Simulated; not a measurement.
# Single-point calculation of WSi$_{2}$

- system: WSi$_{2}$ (I4/mmm, 3 atoms in the cell)
- method: DFT PBEsol, scalar-relativistic, plane waves, PAW, no spin polarisation

The structure derives from an entry of the Crystallography Open Database. Figures and captions count atoms from 1; the log counts them from 0 in places.

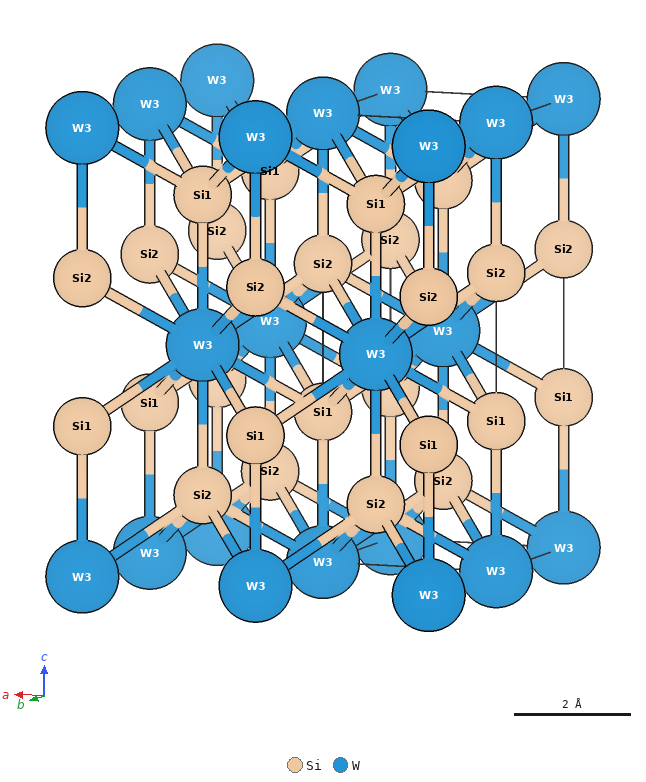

The structure (ball-and-stick view of the cell 2 times as large as that of the calculation, set on its symmetry axes, repeated 2 × 2 × 1, seen at an oblique angle; atoms are numbered from 1 in the order of the input). An atom can appear more than once, as a periodic image.

### Key numbers

```json
{"quantity": "outcome", "value": "converged"}
{"quantity": "space group (tolerance 0.01 Å)", "value": "I4/mmm (139)"}
{"quantity": "electrons treated", "value": "22"}
{"quantity": "free energy", "value": "−11500.8955 eV"}
{"quantity": "Fermi energy", "value": "16.522 eV"}
{"quantity": "gap on the k-point mesh", "value": "none (metallic)"}
{"quantity": "pressure", "value": "−1.98 GPa"}
{"quantity": "largest force (length of the vector)", "value": "0.031 eV/Å"}
{"quantity": "hardware", "value": "4 threads of Arm Neoverse V2, 24 GiB of memory available, shared host"}
{"quantity": "wall time", "value": "0.71 s (CPU time 2.2 s)"}
{"quantity": "peak memory", "value": "0.35 GiB"}
```

Spin–orbit coupling is left out, which matters for W.

### The input
```yaml
crystal:
  lattice:
    - [-1.6069, 1.6069, 3.91495]
    - [1.6069, -1.6069, 3.91495]
    - [1.6069, 1.6069, -3.91495]
  atoms:
    - { symbol: Si, position: [0.3347, 0.3347, 0.0] }
    - { symbol: Si, position: [0.6653, 0.6653, 0.0] }
    - { symbol: W, position: [0.0, 0.0, 0.0] }
basis:
  ecutwfc: 420
kpoints:
  mp_grid: { grid: [8, 8, 8] }
hamiltonian:
  xc: pbesol
scf:
  occupations: { method: gaussian, width: 0.1 }
output:
  forces: true
  stress: true
  eigenvalues: true
```

Command:
```bash
dft run input.yaml --threads 4 --pin off --max-ram 9216MiB --backend cpu --events-out ev --progress --plain --runs-dir out
```

### The program's output
```
Engine: dft, aarch64-unknown-linux-gnu
Pseudopotentials: kind: paw
Pseudopotential: Si, paw, valence charge 4, recommended cutoff 420 eV (normal), Si.paw
Pseudopotential: W, paw, valence charge 14, recommended cutoff 420 eV (normal), W.paw
Functional definition: PBEsol
  exchange = pbesol_x
  correlation = pbesol_c
Crystal: 3 atoms, lattice volume = 40.436 Å³
Basis set: ecut = 420 eV, 793 PW (Γ), exchange–correlation on 64×64×64 points (8 copies of the dense FFT grid, shifted against one another)
Bands: 15, of which v1, the nominal top of the filled ones, is band 11 counted from 1 (10 counted from 0)
Symmetry: 16 space group operations
Space group: I4/mmm (ITA 139), of the structure as read, at distance tolerance 3.4e-5 Å
k-points: 59 of 512
Non-local potential: Si, projectors of the file, l = 0: 2, l = 1: 2, l = 2: 2
Non-local potential: W, projectors of the file, l = 0: 3, l = 1: 2, l = 2: 2, l = 3: 1
PAW form: soft (Blöchl's): semilocal exchange-correlation on the pseudo side does not see the compensation charge
PAW frozen core: Si, regenerated for the run's functional, and the local potential with it (the file was generated under x = pbe(κ = 0.804, μ = 0.2195149727645171), c = pbe(β = 0.06672455060314922))
PAW frozen core: W, regenerated for the run's functional, and the local potential with it (the file was generated under x = pbe(κ = 0.804, μ = 0.2195149727645171), c = pbe(β = 0.06672455060314922))
PAW one-centre angular grid: Si, 110 points (default); XC on 64 Gauss nodes
PAW one-centre angular grid: W, 590 points (default); XC on 64 Gauss nodes
Initial density: superposition of atomic densities (neutral atoms: chi_scale 0, normalization atom), corrected by the library's trained network
Initial wavefunctions: pseudopotential atomic-orbital guess
Functional: x = pbesol(κ = 0.804, μ = 0.12345679012345678), c = pbesol(β = 0.046)
SCF iter   1: F=—  HF=-11500.896648 eV  |F-HF|=—  |Δ(HF+E_count)|=         —  Δρ=4.39e-3  dr2=7.49e-3  ethr=1.77e-3  ⟨swp⟩=5.0  Hψ=5063  notcnv=0
preconditioner: auto → none  [insulator: Δε(μ)=0.152 eV  Ē_g=8.111 eV  σ=0.100 eV  W_gap=0.62  n_scr=10 (ndim 8)  ℏωp=21.8 eV  f_vac=0.000  D(μ)=0.25/eV (n_scr^D=0)  ε∞_Penn≈8.3]
SCF iter   2: F=—  HF=-11500.895447 eV  |F-HF|=—  |Δ(HF+E_count)|=   1.20e-3  Δρ=1.86e-3  dr2=6.00e-4  ethr=3.40e-5  ⟨swp⟩=1.0  Hψ=1358  notcnv=0
SCF iter   3: F=—  HF=-11500.895477 eV  |F-HF|=—  |Δ(HF+E_count)|=   2.95e-5  Δρ=4.44e-4  dr2=2.84e-5  ethr=2.73e-6  ⟨swp⟩=1.6  Hψ=1044  notcnv=0
SCF iter   4: F=—  HF=-11500.895482 eV  |F-HF|=—  |Δ(HF+E_count)|=   5.42e-6  Δρ=3.19e-5  dr2=3.57e-7  ethr=1.29e-7  ⟨swp⟩=2.2  Hψ=1153  notcnv=0
iter 5 did not close the SCF: its close was put off for the readings that it lacked (scf_convergence_deferred on its scf_iter line)
SCF iter   5: F=-11500.895482 eV  HF=-11500.895482 eV  |F-HF|=2.00e-8  |Δ(HF+E_count)|=   2.79e-9  Δρ=8.60e-6  dr2=3.16e-8  ethr=1.62e-9  ⟨swp⟩=2.0  Hψ=1279  notcnv=0
SCF iter   6: F=-11500.895482 eV  HF=-11500.895482 eV  |F-HF|=5.28e-11  |Δ(HF+E_count)|=   7.80e-9  Δρ=2.07e-6  dr2=5.05e-10  ethr=1.44e-10  ⟨swp⟩=2.7  Hψ=3086  notcnv=0
SCF 1 converged in 6 iterations: F = -11500.895482 eV  dr2 = 5.05e-10
  greatest PAW one-centre occupation: 1.000 electrons in one spin orbital (limit 2), on the W atom at site 2 (counted from 0), in its partial waves of l = 0
SCF converged after 6 iterations
Free energy (F): -11500.895482 eV
Harris-Foulkes:  -11500.895482 eV  (|F-HF|=5.28e-11)
Internal energy: -11500.894104 eV  (E = F + TS)
E sigma→0 (E₀):  -11500.894793 eV
Entropy (-TS):   -0.001379 eV (-0.460 meV/atom)
Fermi energy:    16.521834 eV
--- Per-component energies (eV) ---
  E_band       = -82.282577
  E_kinetic    = 541.579889
  E_local      = -950.180684  (includes V_loc(G=0)·N_el)
  E_nonlocal   = 53.462735
  E_hartree    = 372.243937
  E_xc         = -379.535322
  E_vxc        = -338.848421  (∫ρ·V_xc dr)
  E_paw        = -9434.266878  (= ΣΔE_a)
  E_vpaw       = -132.783611  (= ΣTr[D̂ρ^β])
  E_aug_tail   = -0.000069  (compensation charges beyond the density's cutoff)
  E_ewald      = -1704.482625
  E_core_change = 0.284913  (= ΣΔE_core)
  E_smearing   = -0.001379  (= −TS)
  E_closure    = 0.000000  (closes the sum)
  Σ components = -11500.895482   (vs F -11500.895482, Δ=0.00e0)
--- Forces (eV/Å), atoms counted from 1 ---
  atom   1  Si    -0.00000000    -0.00000000     0.03140940
  atom   2  Si     0.00000000    -0.00000000    -0.03140940
  atom   3  W     -0.00000000     0.00000000    -0.00000000
  max |Σ_I F_I| component: 8.33e-17 eV/Å
--- Stress (GPa, compression-positive) ---
       -1.999663      -0.000000       0.000000
       -0.000000      -1.999663       0.000000
       -0.000000       0.000000      -1.945190
  P = ⅓ Tr σ = -1.9815 GPa (-19.815 kbar)
--- Band table (eV; the first three rows and the last of 59) ---
  k-point 0: bands = ["-57.1052", "-21.4108", "-21.3762", "-21.3762", "2.5711", "9.7810", "12.9195", "13.2857", "13.7950", "13.7950", "17.2510", "19.3950", "19.5468", "19.7264", "19.7264"]
  k-point 1: bands = ["-57.1030", "-21.4073", "-21.4047", "-21.4038", "3.0721", "10.2189", "11.9082", "12.7235", "13.4084", "14.7885", "15.3251", "19.0167", "20.0578", "20.0942", "20.6139"]
  k-point 2: bands = ["-57.0976", "-21.4774", "-21.4701", "-21.3905", "4.4566", "10.7709", "11.1151", "11.1668", "13.4396", "13.8300", "14.6891", "19.6868", "19.7897", "20.4251", "20.8188"]
  k-point 58: bands = ["-57.1051", "-21.4281", "-21.3775", "-21.3775", "4.8480", "5.6170", "12.7669", "14.0442", "15.8126", "15.8126", "16.1307", "16.1307", "17.4283", "21.1551", "21.5111"]
```

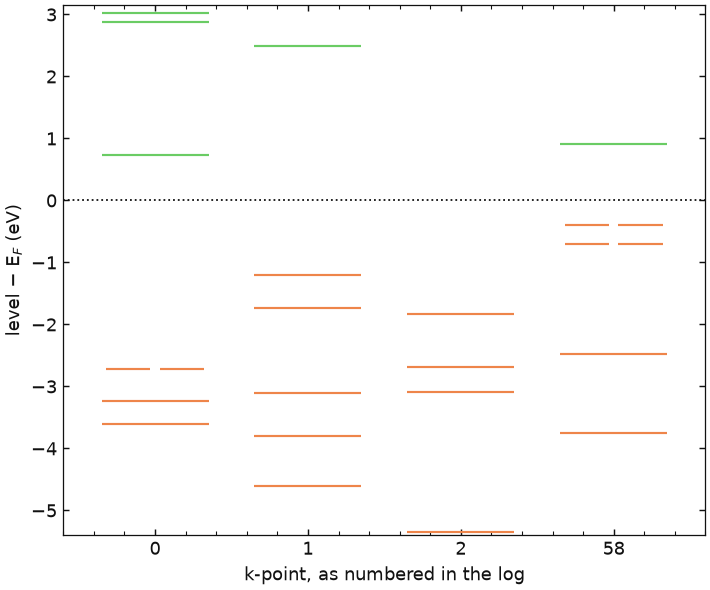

Kohn–Sham levels near the Fermi level (dotted) at the few k-points that the log prints; levels within 0.02 eV of each other stand side by side. The system is metallic on the full mesh.
